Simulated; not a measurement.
# Br on the O site in Na₃BrO: how the atoms around it move

Br on the O site in Na₃BrO, a crystal with space group Pm3̄m: neutral, in a supercell of 60 atoms whose total spin moment was set to 1 μB. The atoms were relaxed with PBEsol.

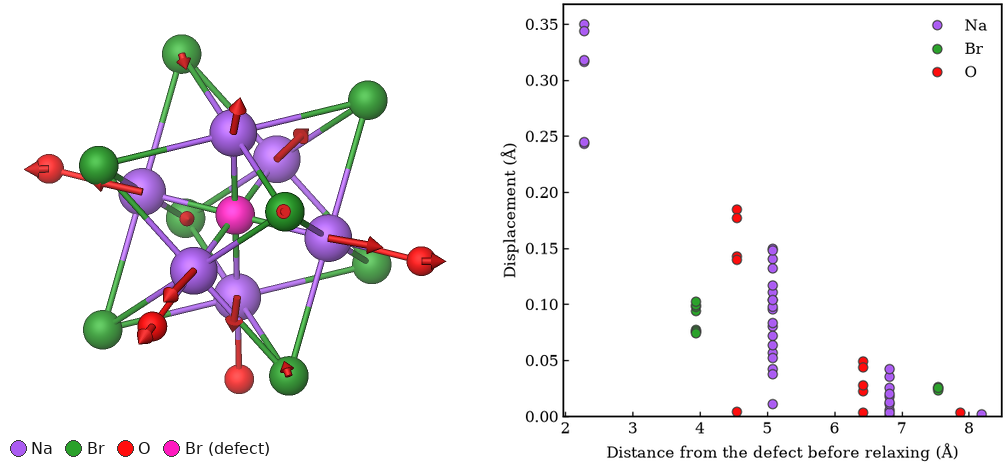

Left: the surroundings of the defect before relaxing, with arrows 4 times as long as the displacements. Right: how far each other atom moves.

The nearest neighbours of the Br atom are six Na. Their distance from it grows from 2.27 to 2.57 Å on average. They don't all do so alike: afterwards they lie between 2.51 and 2.62 Å away. The largest displacement of another atom is 0.35 Å; beyond 4.5 Å, half the shortest distance between a defect and its periodic image, no atom moves by more than 0.18 Å.

Cost of the run (relaxation of atoms, PBEsol, spin-polarised, Na36Br13O11, 60 atoms, k-mesh 1×1×1, cutoff 420 eV): 2.5 min of wall time on 4 threads of Arm Neoverse V1, shared host.
